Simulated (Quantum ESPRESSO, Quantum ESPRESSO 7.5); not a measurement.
## Si (diamond type): gap and tunnelling decay against the lattice constant

How does squeezing or stretching Si (diamond type) change its quality as a tunnel barrier?

Calculated with Quantum ESPRESSO 7.5; plane-wave DFT, PBE, GBRV ultrasoft pseudopotentials.

**What experiment says.**

For Si, diamond cubic (unstructured n-type silicon wafer, reference for black silicon, 300 K), “Enhanced near-infrared absorber: two-step fabricated structured black silicon and its device application” (2018, pmc:6179974) gives, by absorptance spectroscopy with Tauc analysis: band gap (indirect optical gap from Tauc plot of Kubelka-Munk function) 1.12 eV [Extrapolated Tauc tangent of Kubelka-Munk function at room temperature; phonon-assisted …].

Most raw output is cut from this account.

### 1. Starting point

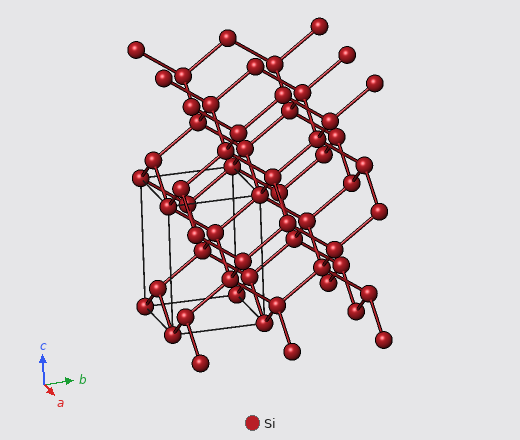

The starting structure, seen from the side, with the c axis up (silicon red). 2×2×2 cells are drawn. Some periodic images of atoms are drawn too.

As a file:

```cif
data_structure
_symmetry_space_group_name_H-M 'Fd-3m:1'
_symmetry_Int_Tables_number 227
_cell_length_a 5.1420
_cell_length_b 5.1420
_cell_length_c 5.1420
_cell_angle_alpha 90.000
_cell_angle_beta 90.000
_cell_angle_gamma 90.000
_cell_volume 135.96
loop_
_atom_site_label
_atom_site_type_symbol
_atom_site_symmetry_multiplicity
_atom_site_Wyckoff_symbol
_atom_site_fract_x
_atom_site_fract_y
_atom_site_fract_z
_atom_site_occupancy
Si1 Si 8 a 0.00000 0.00000 0.00000 1
```

### 2. SCF with pw.x, a = 5.142 Å

pwcond needs a cell whose third axis lies along the current and stands perpendicular to the other two.

a0.scf.in reads:

```
&control
  prefix = 'a0.scf'
  outdir = './out'
  pseudo_dir = './pseudo'
  calculation = 'scf'
  tprnfor = .true.
/
&system
  ibrav = 0
  nat = 4
  ntyp = 1
  ecutwfc = 40
  ecutrho = 200
  occupations = 'fixed'
  nbnd = 12
/
&electrons
  conv_thr = 1e-09
  mixing_beta = 0.6
  electron_maxstep = 120
/
ATOMIC_SPECIES
  Si  28.0850  si_pbe_v1.uspp.F.UPF
CELL_PARAMETERS angstrom
  3.63594306886123 0.00000000000000 0.00000000000000
  0.00000000000000 3.63594306886123 0.00000000000000
  0.00000000000000 0.00000000000000 5.14200000000000
ATOMIC_POSITIONS crystal
  Si  0.000000000000 0.000000000000 0.000000000000
  Si  0.500000000000 0.000000000000 0.250000000000
  Si  0.500000000000 0.500000000000 0.500000000000
  Si  0.000000000000 0.500000000000 0.750000000000
K_POINTS automatic
  6 6 6 0 0 0
```

Launch:

```bash
> OMP_NUM_THREADS=1 mpirun -n 4 pw.x -nk 4 -in a0.scf.in > a0.scf.out
```

Elapsed: 4.2 s, on 4 MPI ranks of Intel Xeon Platinum 8488C (Sapphire Rapids), shared host; peak memory 0.32 GiB; 16 s of CPU time.

Numbers from this step:

```
free energy                          : -521.3804 eV
valence top, on the run's zero       : 8.039 eV
conduction bottom, on the run's zero : 8.279 eV
gap by band count                    : 0.2395 eV
```

### 3. Complex bands with pwcond.x, a = 5.142 Å

ikind = 0 solves one period of the crystal for all kz, real and complex, at each energy and k across. ewind and epsproj trim the two-dimensional plane-wave basis; nz1 sets the subslabs.

a0.cbs.in reads:

```
&inputcond
  outdir = './out'
  prefixl = 'a0.scf'
  band_file = 'a0.cbs'
  ikind = 0
  ewind = 4.0
  epsproj = 1e-05
  nz1 = 7
  energy0 = 3.5
  denergy = -0.1
/
3
  0.00000000 0.00000000 1.00000000
  0.50000000 0.00000000 1.00000000
  0.50000000 0.50000000 1.00000000
46
```

Launch:

```bash
> OMP_NUM_THREADS=1 mpirun -n 4 pwcond.x -in a0.cbs.in > a0.cbs.out
```

It took 71 s on 4 MPI ranks; peak memory 0.28 GiB; 4.7 min of CPU time.

Read from the output:

```
peak of the smallest κ at the zone centre : 0.09 Å⁻¹
```

K across = (0, 0) in the cell's reciprocal vectors; values within 0.0025 1/Å of each other count once, columns are sorted by size at each energy, a dash where no further value was kept. Im kz of the slowest decaying states against energy, zero at the highest filled level of the SCF mesh:

| energy (eV) | decay 1 (Å⁻¹) | decay 2 (Å⁻¹) | decay 3 (Å⁻¹) |
| --- | --- | --- | --- |
| -1.00 | 0.552 | 1.55 | 1.74 |
| -0.70 | 0.481 | 1.52 | 1.72 |
| -0.50 | 0.427 | 1.51 | 1.70 |
| -0.20 | 0.328 | 1.48 | 1.67 |
| 0.00 | 0.004 | 0.009 | 0.241 |
| 0.10 | 0.076 | 0.182 | 1.45 |
| 0.30 | 0.126 | 0.132 | 1.43 |
| 0.60 | 0.163 | 0.18 | 1.41 |
| 0.90 | 0.182 | 0.212 | 1.38 |
| 1.10 | 0.187 | 0.229 | 1.35 |
| 1.40 | 0.187 | 0.248 | 1.32 |
| 1.60 | 0.181 | 0.258 | 1.30 |
| 1.90 | 0.163 | 0.269 | 1.27 |
| 2.20 | 0.133 | 0.276 | 1.24 |
| 2.40 | 0.099 | 0.278 | 1.22 |
| 2.70 | 0.1 | 0.279 | 1.18 |
| 3.00 | 0.201 | 0.276 | 1.15 |
| 3.20 | 0.239 | 0.272 | 1.12 |
| 3.50 | 0.264 | 0.28 | 1.09 |

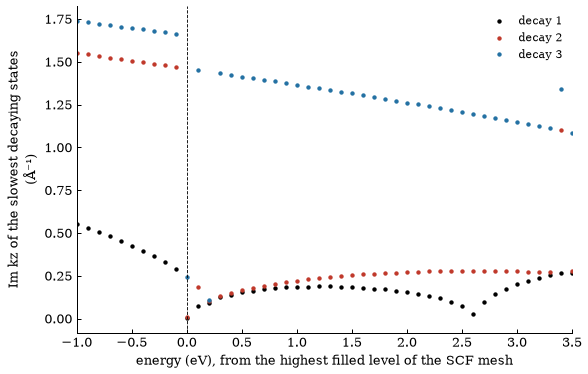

Im kz of the slowest decaying states, plotted against energy.

K across = (1/2, 0) in the cell's reciprocal vectors; values within 0.0025 1/Å of each other count once, columns are sorted by size at each energy, a dash where no further value was kept. Im kz of the slowest decaying states against energy, zero at the highest filled level of the SCF mesh:

| energy (eV) | decay 1 (Å⁻¹) | decay 2 (Å⁻¹) | decay 3 (Å⁻¹) |
| --- | --- | --- | --- |
| -1.00 | 0.118 | 0.397 | 0.989 |
| -0.70 | 0.154 | 0.467 | 0.948 |
| -0.50 | 0.17 | 0.491 | 0.92 |
| -0.20 | 0.186 | 0.51 | 0.876 |
| 0.00 | 0.194 | 0.515 | 0.845 |
| 0.10 | 0.196 | 0.516 | 0.83 |
| 0.30 | 0.199 | 0.514 | 0.797 |
| 0.60 | 0.199 | 0.506 | 0.746 |
| 0.90 | 0.193 | 0.491 | 0.69 |
| 1.10 | 0.185 | 0.478 | 0.65 |
| 1.40 | 0.167 | 0.453 | 0.583 |
| 1.60 | 0.149 | 0.434 | 0.533 |
| 1.90 | 0.104 | 0.399 | 0.444 |
| 2.20 | 0.322 | 0.357 | 1.66 |
| 2.40 | 0.178 | 0.324 | 1.64 |
| 2.70 | 0.085 | 0.262 | 1.61 |
| 3.00 | 0.128 | 0.174 | 1.59 |
| 3.20 | 0.059 | 0.077 | 1.57 |
| 3.50 | 0.25 | 1.54 | 2.31 |

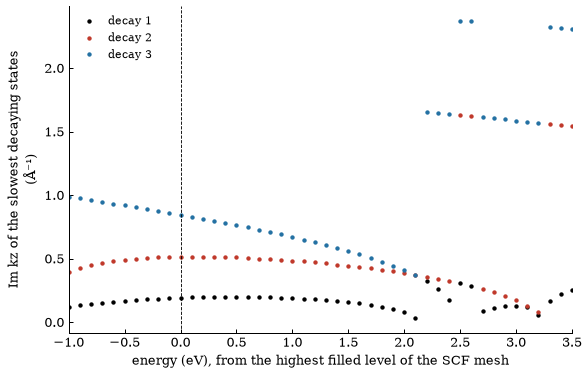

Im kz of the slowest decaying states against energy.

K across = (1/2, 1/2) in the cell's reciprocal vectors; values within 0.0025 1/Å of each other count once, columns are sorted by size at each energy, a dash where no further value was kept. Table of Im kz of the slowest decaying states by energy, zero at the highest filled level of the SCF mesh:

| energy (eV) | decay 1 (Å⁻¹) | decay 2 (Å⁻¹) |
| --- | --- | --- |
| -1.0000 | 0.22 | 2.11 |
| -0.8000 | 0.209 | 2.09 |
| -0.5000 | 0.187 | 2.07 |
| -0.3000 | 0.167 | 2.06 |
| 0.0000 | 0.126 | 2.04 |
| 0.2000 | 0.083 | 2.03 |
| 0.5000 | 2.00 | - |
| 0.7000 | 1.99 | - |
| 1.0000 | 1.97 | - |
| 1.2000 | 1.96 | - |
| 1.5000 | 1.93 | - |
| 1.7000 | 1.92 | - |
| 2.0000 | 1.90 | - |
| 2.2000 | 1.88 | - |
| 2.5000 | 1.86 | - |
| 2.7000 | 1.84 | - |
| 3.0000 | 1.81 | 1.83 |
| 3.2000 | 1.79 | 1.81 |
| 3.5000 | 1.77 | 1.79 |

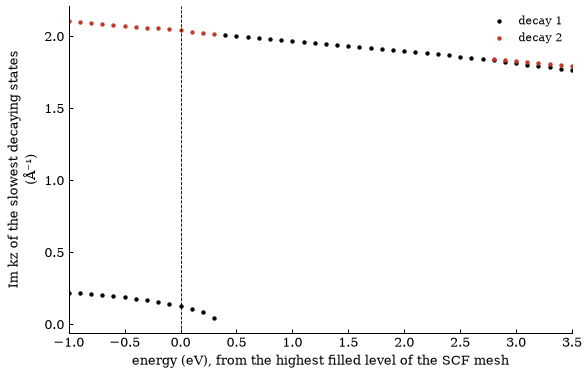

Im kz of the slowest decaying states, plotted against energy.

### 4. Ground state, a = 5.224 Å

a1.scf.in, as its differences from the input of step 2:

```diff
@@ -1,3 +1,3 @@
 &control
-  prefix = 'a0.scf'
+  prefix = 'a1.scf'
   outdir = './out'
@@ -24,5 +24,5 @@
 CELL_PARAMETERS angstrom
-  3.63594306886123 0.00000000000000 0.00000000000000
-  0.00000000000000 3.63594306886123 0.00000000000000
-  0.00000000000000 0.00000000000000 5.14200000000000
+  3.69392582491852 0.00000000000000 0.00000000000000
+  0.00000000000000 3.69392582491852 0.00000000000000
+  0.00000000000000 0.00000000000000 5.22400000000000
 ATOMIC_POSITIONS crystal
```

Launch:

```bash
> OMP_NUM_THREADS=1 mpirun -n 4 pw.x -nk 4 -in a1.scf.in > a1.scf.out
```

It took 4.6 s on 4 MPI ranks; peak memory 0.32 GiB; 17 s of CPU time.

Read from the output:

| Quantity | Value |
| --- | --- |
| free energy | -521.7935 eV |
| valence top, on the run's zero | 7.477 eV |
| conduction bottom, on the run's zero | 7.823 eV |
| gap by band count | 0.3462 eV |

### 5. Complex bands with pwcond.x, a = 5.224 Å

a1.cbs.in, as its differences from the input of step 3:

```diff
@@ -2,4 +2,4 @@
   outdir = './out'
-  prefixl = 'a0.scf'
-  band_file = 'a0.cbs'
+  prefixl = 'a1.scf'
+  band_file = 'a1.cbs'
   ikind = 0
```

Launch:

```bash
> OMP_NUM_THREADS=1 mpirun -n 4 pwcond.x -in a1.cbs.in > a1.cbs.out
```

Elapsed: 67 s, on 4 MPI ranks; peak memory 0.28 GiB; 4.5 min of CPU time.

Read from the output:

| Item | Value |
| --- | --- |
| peak of the smallest κ at the zone centre | 0.104 Å⁻¹ |

### 6. SCF with pw.x, a = 5.306 Å

a2.scf.in, as its differences from the input of step 4:

```diff
@@ -1,3 +1,3 @@
 &control
-  prefix = 'a1.scf'
+  prefix = 'a2.scf'
   outdir = './out'
@@ -24,5 +24,5 @@
 CELL_PARAMETERS angstrom
-  3.69392582491852 0.00000000000000 0.00000000000000
-  0.00000000000000 3.69392582491852 0.00000000000000
-  0.00000000000000 0.00000000000000 5.22400000000000
+  3.75190858097582 0.00000000000000 0.00000000000000
+  0.00000000000000 3.75190858097582 0.00000000000000
+  0.00000000000000 0.00000000000000 5.30600000000000
 ATOMIC_POSITIONS crystal
```

Launch:

```bash
> OMP_NUM_THREADS=1 mpirun -n 4 pw.x -nk 4 -in a2.scf.in > a2.scf.out
```

Wall time 4.4 s (4 MPI ranks); peak memory 0.33 GiB; 17 s of CPU time.

Read from the output:

| Item | Value |
| --- | --- |
| free energy | -522.0672 eV |
| valence top, on the run's zero | 6.946 eV |
| conduction bottom, on the run's zero | 7.390 eV |
| gap by band count | 0.4441 eV |

The run needed 7 iterations to bring the estimated error under 1e-09 Ry.

### 7. Complex bands with pwcond.x, a = 5.306 Å

a2.cbs.in, as its differences from the input of step 5:

```diff
@@ -2,4 +2,4 @@
   outdir = './out'
-  prefixl = 'a1.scf'
-  band_file = 'a1.cbs'
+  prefixl = 'a2.scf'
+  band_file = 'a2.cbs'
   ikind = 0
```

Launch:

```bash
> OMP_NUM_THREADS=1 mpirun -n 4 pwcond.x -in a2.cbs.in > a2.cbs.out
```

Elapsed: 81 s, on 4 MPI ranks; peak memory 0.28 GiB; 5.4 min of CPU time.

This step gave:

- peak of the smallest κ at the zone centre: 0.12 Å⁻¹
- energy of the peak at the zone centre: 0.3 eV

### 8. Self-consistent run, a = 5.388 Å

a3.scf.in, as its differences from the input of step 6:

```diff
@@ -1,3 +1,3 @@
 &control
-  prefix = 'a2.scf'
+  prefix = 'a3.scf'
   outdir = './out'
@@ -24,5 +24,5 @@
 CELL_PARAMETERS angstrom
-  3.75190858097582 0.00000000000000 0.00000000000000
-  0.00000000000000 3.75190858097582 0.00000000000000
-  0.00000000000000 0.00000000000000 5.30600000000000
+  3.80989133703312 0.00000000000000 0.00000000000000
+  0.00000000000000 3.80989133703312 0.00000000000000
+  0.00000000000000 0.00000000000000 5.38800000000000
 ATOMIC_POSITIONS crystal
```

Launch:

```bash
> OMP_NUM_THREADS=1 mpirun -n 4 pw.x -nk 4 -in a3.scf.in > a3.scf.out
```

It took 4.6 s on 4 MPI ranks; peak memory 0.34 GiB; 18 s of CPU time.

Read from the output:

* free energy: -522.2191 eV
* valence top, on the run's zero: 6.445 eV
* conduction bottom, on the run's zero: 6.978 eV
* gap by band count: 0.5337 eV

### 9. Complex band structure, a = 5.388 Å

a3.cbs.in, as its differences from the input of step 7:

```diff
@@ -2,4 +2,4 @@
   outdir = './out'
-  prefixl = 'a2.scf'
-  band_file = 'a2.cbs'
+  prefixl = 'a3.scf'
+  band_file = 'a3.cbs'
   ikind = 0
```

Launch:

```bash
> OMP_NUM_THREADS=1 mpirun -n 4 pwcond.x -in a3.cbs.in > a3.cbs.out
```

Wall time 1.9 min (4 MPI ranks); peak memory 0.33 GiB.

Read from the output:

| Property | Result |
| --- | --- |
| peak of the smallest κ at the zone centre | 0.129 Å⁻¹ |
| energy of the peak at the zone centre | 0.4 eV |

### 10. Self-consistent run, a = 5.47 Å

a4.scf.in, as its differences from the input of step 8:

```diff
@@ -1,3 +1,3 @@
 &control
-  prefix = 'a3.scf'
+  prefix = 'a4.scf'
   outdir = './out'
@@ -24,5 +24,5 @@
 CELL_PARAMETERS angstrom
-  3.80989133703312 0.00000000000000 0.00000000000000
-  0.00000000000000 3.80989133703312 0.00000000000000
-  0.00000000000000 0.00000000000000 5.38800000000000
+  3.86787409309041 0.00000000000000 0.00000000000000
+  0.00000000000000 3.86787409309041 0.00000000000000
+  0.00000000000000 0.00000000000000 5.47000000000000
 ATOMIC_POSITIONS crystal
```

Launch:

```bash
> OMP_NUM_THREADS=1 mpirun -n 4 pw.x -nk 4 -in a4.scf.in > a4.scf.out
```

Run time: 5.2 s. Hardware: 4 MPI ranks; peak memory 0.34 GiB.

Read from the output:

* free energy: -522.2652 eV
* valence top, on the run's zero: 5.971 eV
* conduction bottom, on the run's zero: 6.586 eV
* gap by band count: 0.6151 eV

### 11. Complex band structure, a = 5.47 Å

a4.cbs.in, as its differences from the input of step 9:

```diff
@@ -2,4 +2,4 @@
   outdir = './out'
-  prefixl = 'a3.scf'
-  band_file = 'a3.cbs'
+  prefixl = 'a4.scf'
+  band_file = 'a4.cbs'
   ikind = 0
```

Launch:

```bash
> OMP_NUM_THREADS=1 mpirun -n 4 pwcond.x -in a4.cbs.in > a4.cbs.out
```

The job ended after 87 s (4 MPI ranks; peak memory 0.29 GiB).

Read from the output:

* peak of the smallest κ at the zone centre: 0.132 Å⁻¹
* energy of the peak at the zone centre: 0.5 eV

K across = (0, 0) in the cell's reciprocal vectors; values within 0.0025 1/Å of each other count once, columns are sorted by size at each energy, a dash where no further value was kept. Im kz of the slowest decaying states against energy, zero at the highest filled level of the SCF mesh:

| energy (eV) | decay 1 (Å⁻¹) | decay 2 (Å⁻¹) | decay 3 (Å⁻¹) |
| --- | --- | --- | --- |
| -1.00 | 0.628 | 1.55 | 1.66 |
| -0.70 | 0.567 | 1.52 | 1.63 |
| -0.50 | 0.523 | 1.50 | 1.61 |
| -0.20 | 0.448 | 1.47 | 1.59 |
| 0.00 | 0.005 | 0.39 | - |
| 0.10 | 0.064 | 0.082 | 0.357 |
| 0.30 | 0.106 | 0.134 | 0.28 |
| 0.60 | 0.061 | 0.141 | 0.174 |
| 0.90 | 0.162 | 0.192 | 1.37 |
| 1.10 | 0.171 | 0.197 | 1.35 |
| 1.40 | 0.178 | 0.196 | 1.32 |
| 1.60 | 0.178 | 0.188 | 1.30 |
| 1.90 | 0.168 | 0.174 | 1.26 |
| 2.20 | 0.132 | 0.163 | 1.23 |
| 2.40 | 0.09 | 0.151 | 1.21 |
| 2.70 | 0.122 | 0.129 | 1.18 |
| 3.00 | 0.068 | 0.215 | 1.14 |
| 3.20 | 0.249 | 1.11 | 1.27 |
| 3.50 | 0.285 | 1.08 | 1.25 |

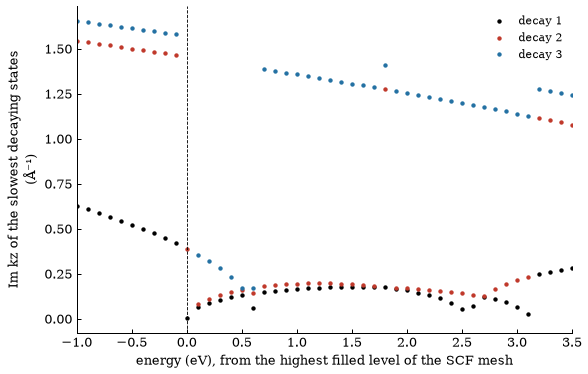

Im kz of the slowest decaying states against energy.

### 12. SCF with pw.x, a = 5.552 Å

a5.scf.in, as its differences from the input of step 10:

```diff
@@ -1,3 +1,3 @@
 &control
-  prefix = 'a4.scf'
+  prefix = 'a5.scf'
   outdir = './out'
@@ -24,5 +24,5 @@
 CELL_PARAMETERS angstrom
-  3.86787409309041 0.00000000000000 0.00000000000000
-  0.00000000000000 3.86787409309041 0.00000000000000
-  0.00000000000000 0.00000000000000 5.47000000000000
+  3.92585684914771 0.00000000000000 0.00000000000000
+  0.00000000000000 3.92585684914771 0.00000000000000
+  0.00000000000000 0.00000000000000 5.55200000000000
 ATOMIC_POSITIONS crystal
```

Launch:

```bash
> OMP_NUM_THREADS=1 mpirun -n 4 pw.x -nk 4 -in a5.scf.in > a5.scf.out
```

Wall time 5.3 s (4 MPI ranks); peak memory 0.35 GiB; 20 s of CPU time.

This step gave:

```
free energy                          : -522.2197 eV
valence top, on the run's zero       : 5.523 eV
conduction bottom, on the run's zero : 6.212 eV
gap by band count                    : 0.6888 eV
```

### 13. Complex band structure, a = 5.552 Å

a5.cbs.in, as its differences from the input of step 11:

```diff
@@ -2,4 +2,4 @@
   outdir = './out'
-  prefixl = 'a4.scf'
-  band_file = 'a4.cbs'
+  prefixl = 'a5.scf'
+  band_file = 'a5.cbs'
   ikind = 0
```

Launch:

```bash
> OMP_NUM_THREADS=1 mpirun -n 4 pwcond.x -in a5.cbs.in > a5.cbs.out
```

The job ended after 90 s (4 MPI ranks; peak memory 0.29 GiB; 6 min of CPU time).

Numbers from this step:

```
peak of the smallest κ at the zone centre : 0.129 Å⁻¹
energy of the peak at the zone centre     : 0.6 eV
```

### 14. SCF with pw.x, a = 5.634 Å

a6.scf.in, as its differences from the input of step 12:

```diff
@@ -1,3 +1,3 @@
 &control
-  prefix = 'a5.scf'
+  prefix = 'a6.scf'
   outdir = './out'
@@ -24,5 +24,5 @@
 CELL_PARAMETERS angstrom
-  3.92585684914771 0.00000000000000 0.00000000000000
-  0.00000000000000 3.92585684914771 0.00000000000000
-  0.00000000000000 0.00000000000000 5.55200000000000
+  3.98383960520501 0.00000000000000 0.00000000000000
+  0.00000000000000 3.98383960520501 0.00000000000000
+  0.00000000000000 0.00000000000000 5.63400000000000
 ATOMIC_POSITIONS crystal
```

Launch:

```bash
> OMP_NUM_THREADS=1 mpirun -n 4 pw.x -nk 4 -in a6.scf.in > a6.scf.out
```

It took 5.5 s on 4 MPI ranks; peak memory 0.35 GiB; 21 s of CPU time.

This step gave:

- free energy: -522.0956 eV
- valence top, on the run's zero: 5.100 eV
- conduction bottom, on the run's zero: 5.855 eV
- gap by band count: 0.7552 eV

### 15. Complex band structure, a = 5.634 Å

a6.cbs.in, as its differences from the input of step 13:

```diff
@@ -2,4 +2,4 @@
   outdir = './out'
-  prefixl = 'a5.scf'
-  band_file = 'a5.cbs'
+  prefixl = 'a6.scf'
+  band_file = 'a6.cbs'
   ikind = 0
```

Launch:

```bash
> OMP_NUM_THREADS=1 mpirun -n 4 pwcond.x -in a6.cbs.in > a6.cbs.out
```

Run time: 92 s. Hardware: 4 MPI ranks; peak memory 0.3 GiB.

This step gave:

| Item | Value |
| --- | --- |
| peak of the smallest κ at the zone centre | 0.118 Å⁻¹ |
| energy of the peak at the zone centre | 0.7 eV |

### 16. SCF with pw.x, a = 5.716 Å

a7.scf.in, as its differences from the input of step 14:

```diff
@@ -1,3 +1,3 @@
 &control
-  prefix = 'a6.scf'
+  prefix = 'a7.scf'
   outdir = './out'
@@ -24,5 +24,5 @@
 CELL_PARAMETERS angstrom
-  3.98383960520501 0.00000000000000 0.00000000000000
-  0.00000000000000 3.98383960520501 0.00000000000000
-  0.00000000000000 0.00000000000000 5.63400000000000
+  4.04182236126231 0.00000000000000 0.00000000000000
+  0.00000000000000 4.04182236126231 0.00000000000000
+  0.00000000000000 0.00000000000000 5.71600000000000
 ATOMIC_POSITIONS crystal
```

Launch:

```bash
> OMP_NUM_THREADS=1 mpirun -n 4 pw.x -nk 4 -in a7.scf.in > a7.scf.out
```

Run time: 5 s. Hardware: 4 MPI ranks; peak memory 0.36 GiB.

This step gave:

| Item | Value |
| --- | --- |
| free energy | -521.9047 eV |
| valence top, on the run's zero | 4.699 eV |
| conduction bottom, on the run's zero | 5.514 eV |
| gap by band count | 0.8146 eV |

(Part 1 of 2 ends here.)

[Logs are printed without paths, hosts, clocks, repeated set-up lines and the standing remarks that a program may print on its own settings, such as how far it seeks lower states.]

[Hosts, paths, dates, database ids (printed as entryN), source tags and the programs' standing remarks are cut or masked in the printed files.]

[Maps of the electrostatic potential energy from the unnamed code leave out the sawtooth potential of an applied field or a dipole correction, so their vacuum need not be flat; planar profiles and work functions include it.]
